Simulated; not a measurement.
# MnSe: spin-wave dispersion

MnSe, hexagonal, space group P6₃/mmc (No. 194), a = 3.859 Å and c = 5.972 Å. Magnons computed with PBEsol with a Hubbard term (U − J = 4.0 eV on Mn, a chosen value on which the result depends), from exchange couplings between the atomic moments.

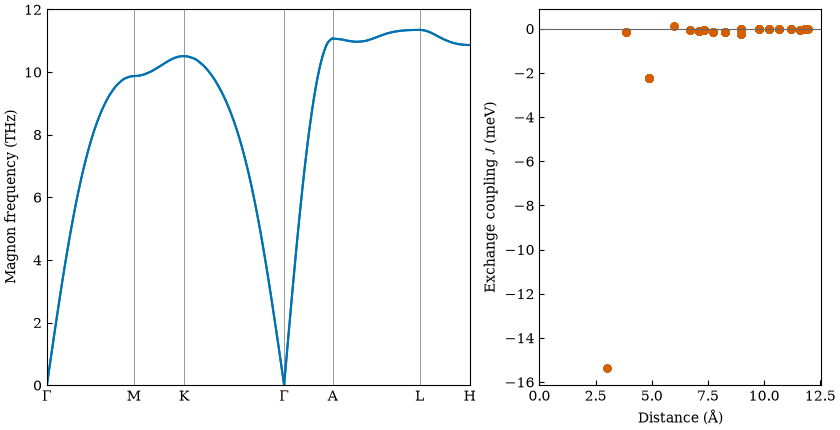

The order computed is antiferromagnetic, with moments of 4.39 μB on Mn. Of the magnetic orders that were compared for this material it has the lowest energy; the real crystal may still order differently. Two branches, one for each magnetic atom of the cell and coinciding, reach up to 11.35 THz, at L. From Γ towards M the energy starts out roughly in proportion to the wavevector, as it should in an antiferromagnet. The right-hand panel shows the strongest couplings. The largest, −15.4 meV between Mn atoms 2.99 Å apart, favours antiparallel moments. Energies are minus the sum of J e·e′ over all pairs, each counted twice, with unit vectors e. The energy of a magnon is set by couplings divided by the moment that turns. Here that is 4.8 μB an atom, more than the 4.4 μB inside the region counted as the atom: part of the spin density lies outside it. Spin–orbit coupling, which would open a small gap at Γ, is left out.

The structure is taken as given: this run doesn't tell whether it is the form that the compound takes at room conditions.

Cost of the run (SCF, exchange couplings and bands, from a saved state, PBEsol+U, spin-polarised, MnSe, 4 atoms, k-mesh 8×8×4, cutoff 420 eV): 2.5 min of wall time on 4 threads of Arm Neoverse V1, shared host. The earlier runs whose files it reads are not counted.
